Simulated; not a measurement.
Geometry relaxation of C (part 1 of 2)

C (2 atoms in the cell), computed with DFT PBEsol, scalar-relativistic, plane waves, PAW, no spin polarisation.

The structure derives from a Materials Project entry. It belongs to a series of runs on one base structure; here: relaxed again at 3 GPa on a finer mesh.

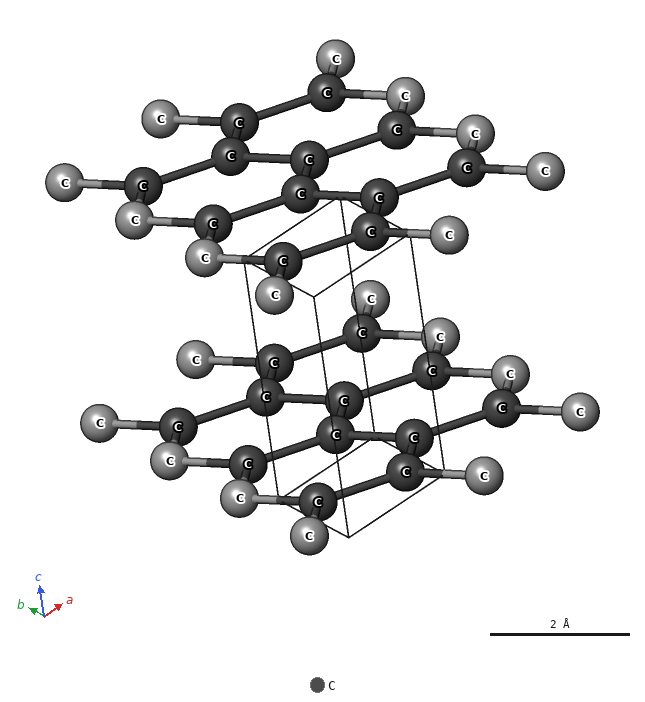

Fig. 1: The starting structure (ball-and-stick view of the reduced cell, repeated 2 × 3 × 1, seen slightly off an axis; neighbours outside the cell are drawn fainter). Near neighbours in the crystal (not all of them lie inside the picture): C has 3 C at 1.42 Å.

## Input file
```yaml
crystal:
  lattice:
    - [2.1241415662, -1.2263559573, -0.0118665326]
    - [2.1241415662, 1.2263559573, -0.0118665326]
    - [-1.398649149, 0.0, 3.2290495676]
  atoms:
    - { symbol: C, position: [0.8334028062, 0.8334028062, 0.0002155056] }
    - { symbol: C, position: [0.1665971938, 0.1665971938, 0.9997844944] }
basis:
  ecutwfc: 420
kpoints:
  mp_grid: { grid: [18, 18, 16] }
hamiltonian:
  xc: pbesol
scf:
  occupations: { method: fixed }
output:
  forces: true
  stress: true
  eigenvalues: true
  write_density: true
  write_potential: true
  elf: true
  volumetric_format: npy
relax:
  adjacent_minimum: "off"
  f_tol: 0.001
  max_steps: 60
  cell: { stress_tol: 0.02, p_target: 3.0 }
```

Run on 1 thread of AMD EPYC (Zen 5), 32 GiB of memory available, shared host.

Launched with:
```bash
dft run input.yaml --threads 1 --pin off --max-ram 3072MiB --backend cpu --events-out ev --progress --plain --runs-dir out
```

## Log
```
Engine: dft, x86_64-unknown-linux-gnu
Pseudopotentials: kind: paw
Pseudopotential: C, paw, valence charge 4, recommended cutoff 420 eV (normal), C.paw
Functional definition: PBEsol
  exchange = pbesol_x
  correlation = pbesol_c
Crystal: 2 atoms, lattice volume = 16.782 Å³
Basis set: ecut = 420 eV, 311 PW (Γ), exchange–correlation on 36×36×48 points (8 copies of the dense FFT grid, shifted against one another)
Bands: 8, of which v1, the nominal top of the filled ones, is band 4 counted from 1 (3 counted from 0)
Symmetry: 4 space group operations
Space group: C2/m (ITA 12), of the structure as read, at distance tolerance 2.6e-5 Å
k-points: 1379 of 5184
Non-local potential: C, projectors of the file, l = 0: 2, l = 1: 2, l = 2: 1
PAW form: soft (Blöchl's): semilocal exchange-correlation on the pseudo side does not see the compensation charge
PAW frozen core: C, regenerated for the run's functional, and the local potential with it (the file was generated under x = pbe(κ = 0.804, μ = 0.2195149727645171), c = pbe(β = 0.06672455060314922))
PAW one-centre angular grid: C, 110 points (default); XC on 64 Gauss nodes
Initial density: superposition of atomic densities (neutral atoms: chi_scale 0, normalization atom), corrected by the library's trained network
Initial wavefunctions: pseudopotential atomic-orbital guess
Functional: x = pbesol(κ = 0.804, μ = 0.12345679012345678), c = pbesol(β = 0.046)
SCF iter   1: F=—  HF=-493.367348 eV  |F-HF|=—  |Δ(HF+E_count)|=         —  Δρ=3.78e-3  dr2=2.05e-3  ethr=1.77e-3  ⟨swp⟩=3.9  Hψ=62694  notcnv=0  defer=2264
preconditioner: auto → none  [insulator: Δε(μ)=0.757 eV  Ē_g=18.571 eV  n_scr=2 (ndim 8)  ℏωp=25.6 eV  f_vac=0.000  ε∞_Penn≈2.9]
SCF iter   2: F=—  HF=-493.367436 eV  |F-HF|=—  |Δ(HF+E_count)|=   8.86e-5  Δρ=1.40e-3  dr2=1.64e-4  ethr=2.56e-5  ⟨swp⟩=2.9  Hψ=29402  notcnv=0  defer=2753
SCF iter   3: F=—  HF=-493.367568 eV  |F-HF|=—  |Δ(HF+E_count)|=   1.32e-4  Δρ=3.71e-4  dr2=9.71e-6  ethr=2.06e-6  ⟨swp⟩=2.6  Hψ=18084  notcnv=0  defer=2663
SCF iter   4: F=—  HF=-493.367585 eV  |F-HF|=—  |Δ(HF+E_count)|=   1.68e-5  Δρ=3.62e-5  dr2=1.13e-7  ethr=1.21e-7  ⟨swp⟩=2.5  Hψ=17185  notcnv=0  defer=1536
iter 5 did not close the SCF: its close was put off for the readings that it lacked (scf_convergence_deferred on its scf_iter line)
SCF iter   5: F=-493.367585 eV  HF=-493.367585 eV  |F-HF|=6.99e-10  |Δ(HF+E_count)|=   2.73e-7  Δρ=2.29e-6  dr2=4.44e-10  ethr=1.41e-9  ⟨swp⟩=2.4  Hψ=16474  notcnv=0  defer=1650
SCF iter   6: F=-493.367585 eV  HF=-493.367585 eV  |F-HF|=3.13e-12  |Δ(HF+E_count)|=  7.57e-10  Δρ=2.63e-7  dr2=4.65e-12  ethr=5.55e-12  ⟨swp⟩=7.0  Hψ=70100  notcnv=0
SCF 1 converged in 6 iterations: F = -493.367585 eV  dr2 = 4.65e-12
  greatest PAW one-centre occupation: 0.674 electrons in one spin orbital (limit 2), on the C atom at site 1 (counted from 0), in its partial waves of l = 0
relax step   1: F+E_penalty+E_count = -493.36758488 eV  Δ(F+E_penalty+E_count) = +0.000e0 eV  max|allowed force component| = 4.914e-3 eV/Å  Δτ_max = 0.0000 Å  P = +2.996 GPa  Ω = 16.782 Å³  (6 SCF iters, dr2 threshold 1.00e-7 eV, accepted)
Crystal: 2 atoms, lattice volume = 16.749 Å³
Initial density: handed on by an earlier stage of this run
Initial wavefunctions: those handed on with the density
iter 1 solved again at ethr=2.24e-7 eV; its pass at ethr=3.10e-3 eV (dr2=1.79e-5 eV) is discarded
SCF iter   1: F=—  HF=-493.367100 eV  |F-HF|=—  |Δ(HF+E_count)|=         —  Δρ=2.70e-4  dr2=1.44e-5  ethr=2.24e-7  ⟨swp⟩=2.1  Hψ=81537  notcnv=0  defer=2112
preconditioner: auto → none  [insulator: Δε(μ)=0.755 eV  Ē_g=18.584 eV  n_scr=2 (ndim 8)  ℏωp=25.7 eV  f_vac=0.000  ε∞_Penn≈2.9]
SCF iter   2: F=—  HF=-493.367093 eV  |F-HF|=—  |Δ(HF+E_count)|=   7.31e-6  Δρ=9.97e-5  dr2=1.28e-6  ethr=1.80e-7  ⟨swp⟩=2.3  Hψ=16205  notcnv=0  defer=2252
SCF iter   3: F=-493.367093 eV  HF=-493.367093 eV  |F-HF|=2.23e-8  |Δ(HF+E_count)|=   7.40e-8  Δρ=2.54e-5  dr2=3.51e-8  ethr=5.19e-10  ⟨swp⟩=8.8  Hψ=89839  notcnv=0
SCF 2 converged in 3 iterations: F = -493.367093 eV  dr2 = 3.51e-8
relax step   2: F+E_penalty+E_count = -493.36709289 eV  Δ(F+E_penalty+E_count) = +4.920e-4 eV  max|allowed force component| = 9.259e-4 eV/Å  Δτ_max = 0.0002 Å  P = +3.014 GPa  Ω = 16.749 Å³  energy of the carried Pulay correction = +1.159e-4 eV  (3 SCF iters, dr2 threshold 4.15e-8 eV, accepted)
iter 1 solved again at ethr=5.91e-10 eV; its pass at ethr=3.10e-3 eV (dr2=4.73e-8 eV) is discarded
SCF iter   1: F=—  HF=-493.367092 eV  |F-HF|=—  |Δ(HF+E_count)|=         —  Δρ=3.07e-5  dr2=4.94e-8  ethr=5.91e-10  ⟨swp⟩=2.6  Hψ=79048  notcnv=0
preconditioner: auto → none  [insulator: Δε(μ)=0.754 eV  Ē_g=18.582 eV  n_scr=2 (ndim 8)  ℏωp=25.7 eV  f_vac=0.000  ε∞_Penn≈2.9]
SCF iter   2: F=—  HF=-493.367090 eV  |F-HF|=—  |Δ(HF+E_count)|=   2.71e-6  Δρ=1.52e-5  dr2=1.25e-8  ethr=5.91e-10  ⟨swp⟩=1.0  Hψ=11032  notcnv=0
SCF iter   3: F=-493.367090 eV  HF=-493.367090 eV  |F-HF|=9.66e-12  |Δ(HF+E_count)|=   8.25e-9  Δρ=6.32e-7  dr2=4.16e-11  ethr=2.44e-11  ⟨swp⟩=6.5  Hψ=67680  notcnv=0
SCF 3 converged in 3 iterations: F = -493.367090 eV  dr2 = 4.16e-11
relax step   3: F+E_penalty+E_count = -493.36708966 eV  Δ(F+E_penalty+E_count) = +3.225e-6 eV  max|allowed force component| = 4.866e-4 eV/Å  Δτ_max = 0.0000 Å  P = +3.003 GPa  Ω = 16.749 Å³  energy of the carried Pulay correction = +1.167e-4 eV  (3 SCF iters, dr2 threshold 1.95e-9 eV, accepted)
Initial wavefunctions: pseudopotential atomic-orbital guess (no wavefunctions were taken with the density)
iter 1 solved again at ethr=1.83e-7 eV; its pass at ethr=3.10e-3 eV (dr2=1.47e-5 eV) is discarded
SCF iter   1: F=—  HF=-493.366963 eV  |F-HF|=—  |Δ(HF+E_count)|=         —  Δρ=1.51e-5  dr2=5.01e-9  ethr=1.83e-7  ⟨swp⟩=2.3  Hψ=90435  notcnv=0  defer=2360
eigensolver tolerance schedule: the retry pair's looser diagonalisation over-reported the residual by 2923.88 of it (diagonalisation noise at 0.21 of the residual, at the tolerance the schedule requests for it); recorded, not acted on — ethr = c·dr2/N_el stays at c = 1.0e-1
SCF iter   2: F=—  HF=-493.366960 eV  |F-HF|=—  |Δ(HF+E_count)|=   2.59e-6  Δρ=7.57e-6  dr2=1.37e-9  ethr=6.26e-11  ⟨swp⟩=3.0  Hψ=18828  notcnv=0  defer=942
SCF iter   3: F=—  HF=-493.366960 eV  |F-HF|=—  |Δ(HF+E_count)|=   5.72e-9  Δρ=1.08e-6  dr2=2.19e-10  ethr=1.72e-11  ⟨swp⟩=2.0  Hψ=16547  notcnv=0  defer=942
SCF iter   4: F=—  HF=-493.366960 eV  |F-HF|=—  |Δ(HF+E_count)|=  8.59e-11  Δρ=5.16e-7  dr2=4.11e-11  ethr=2.74e-12  ⟨swp⟩=1.5  Hψ=12865  notcnv=0  defer=942
SCF iter   5: F=-493.366960 eV  HF=-493.366960 eV  |F-HF|=7.96e-13  |Δ(HF+E_count)|=  1.01e-11  Δρ=8.48e-8  dr2=1.43e-12  ethr=1.00e-12  ⟨swp⟩=6.1  Hψ=66710  notcnv=0
SCF 4 converged in 5 iterations: F = -493.366960 eV  dr2 = 1.43e-12
relax step   4: F+E_penalty+E_count = -493.36695992 eV  Δ(F+E_penalty+E_count) = +1.297e-4 eV  max|allowed force component| = 4.953e-4 eV/Å  Δτ_max = 0.0000 Å  P = +2.992 GPa  Ω = 16.749 Å³  stress off target by 2.74e-2 GPa  SCF on the basis re-selected at this cell (its energy is not comparable with the rows above)  (5 SCF iters)
basis re-selected at this cell: Δ(F+E_penalty+E_count) = +1.297e-4 eV, ΔP = -0.012 GPa vs the last step (what re-selecting the basis moved, of the pressure what is left beyond the Pulay correction that the steps carried, after the strain that the cell walked since its last selection, with what the two solves' SCF thresholds leave and, on support functions, any second-order correction that the steps lacked; it is no measure of the basis error at this ecutwfc). This SCF's stress stands 2.74e-2 GPa from its target on what of the cell is left free (relax.cell.stress_tol is 2.00e-2 GPa) and its largest allowed force component is 4.95e-4 eV/Å (relax.f_tol is 1.00e-3 eV/Å): not within both, so this SCF does not close the relaxation
Crystal: 2 atoms, lattice volume = 16.754 Å³
iter 1 solved again at ethr=5.64e-9 eV; its pass at ethr=3.10e-3 eV (dr2=4.52e-7 eV) is discarded
SCF iter   1: F=—  HF=-493.367047 eV  |F-HF|=—  |Δ(HF+E_count)|=         —  Δρ=4.46e-5  dr2=3.48e-7  ethr=5.64e-9  ⟨swp⟩=2.2  Hψ=79921  notcnv=0  defer=2
preconditioner: auto → none  [insulator: Δε(μ)=0.755 eV  Ē_g=18.581 eV  n_scr=2 (ndim 8)  ℏωp=25.7 eV  f_vac=0.000  ε∞_Penn≈2.9]
SCF iter   2: F=—  HF=-493.367045 eV  |F-HF|=—  |Δ(HF+E_count)|=   2.80e-6  Δρ=1.84e-5  dr2=3.57e-8  ethr=4.35e-9  ⟨swp⟩=2.4  Hψ=16051  notcnv=0  defer=2
SCF iter   3: F=-493.367045 eV  HF=-493.367045 eV  |F-HF|=6.74e-10  |Δ(HF+E_count)|=   1.92e-9  Δρ=4.56e-6  dr2=1.11e-9  ethr=2.34e-11  ⟨swp⟩=7.1  Hψ=79734  notcnv=0
SCF 5 converged in 3 iterations: F = -493.367045 eV  dr2 = 1.11e-9
relax step   5: F+E_penalty+E_count = -493.36704459 eV  Δ(F+E_penalty+E_count) = -8.467e-5 eV  max|allowed force component| = 2.715e-4 eV/Å  Δτ_max = 0.0000 Å  P = +3.001 GPa  Ω = 16.754 Å³  energy of the carried Pulay correction = -2.174e-5 eV  (3 SCF iters, dr2 threshold 1.87e-9 eV, accepted)
iter 1 solved again at ethr=1.76e-7 eV; its pass at ethr=3.10e-3 eV (dr2=1.41e-5 eV) is discarded
SCF iter   1: F=—  HF=-493.367070 eV  |F-HF|=—  |Δ(HF+E_count)|=         —  Δρ=6.22e-6  dr2=1.81e-9  ethr=1.76e-7  ⟨swp⟩=2.3  Hψ=90530  notcnv=0  defer=2358
eigensolver tolerance schedule: the retry pair's looser diagonalisation over-reported the residual by 7797.67 of it (diagonalisation noise at 0.80 of the residual, at the tolerance the schedule requests for it); recorded, not acted on — ethr = c·dr2/N_el stays at c = 1.0e-1
preconditioner: auto → none  [insulator: Δε(μ)=0.755 eV  Ē_g=18.582 eV  n_scr=2 (ndim 8)  ℏωp=25.7 eV  f_vac=0.000  ε∞_Penn≈2.9]
SCF iter   2: F=—  HF=-493.367067 eV  |F-HF|=—  |Δ(HF+E_count)|=   2.62e-6  Δρ=2.74e-6  dr2=4.40e-10  ethr=2.26e-11  ⟨swp⟩=3.2  Hψ=20200  notcnv=0  defer=945
SCF iter   3: F=—  HF=-493.367067 eV  |F-HF|=—  |Δ(HF+E_count)|=  9.78e-10  Δρ=9.48e-7  dr2=3.89e-11  ethr=5.49e-12  ⟨swp⟩=2.0  Hψ=13659  notcnv=0  defer=947
SCF iter   4: F=-493.367067 eV  HF=-493.367067 eV  |F-HF|=1.82e-12  |Δ(HF+E_count)|=  1.31e-10  Δρ=1.31e-7  dr2=3.16e-12  ethr=1.00e-12  ⟨swp⟩=6.0  Hψ=63584  notcnv=0
SCF 6 converged in 4 iterations: F = -493.367067 eV  dr2 = 3.16e-12
relax step   6: F+E_penalty+E_count = -493.36706718 eV  Δ(F+E_penalty+E_count) = -2.260e-5 eV  max|allowed force component| = 2.721e-4 eV/Å  Δτ_max = 0.0000 Å  P = +3.003 GPa  Ω = 16.754 Å³  stress off target by 6.21e-3 GPa  SCF on the basis re-selected at this cell (its energy is not comparable with the rows above)  (4 SCF iters)
```

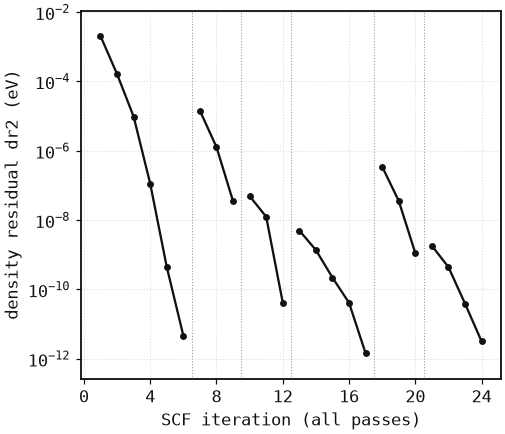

Fig. 2: Convergence of the self-consistent field: density residual dr2 against the SCF iteration. The dotted lines part the SCF passes of the relaxation: geometry steps, rejected trials and re-solves on a re-selected basis. The 6 passes take 3 to 6 iterations each, 24 in all.

Cost: the PBEsol cell relaxation behind this (2 atoms in its input) took 37 s of wall time on one thread of AMD EPYC 9R45 (Zen 5). The machine was shared, and the program was a development build.
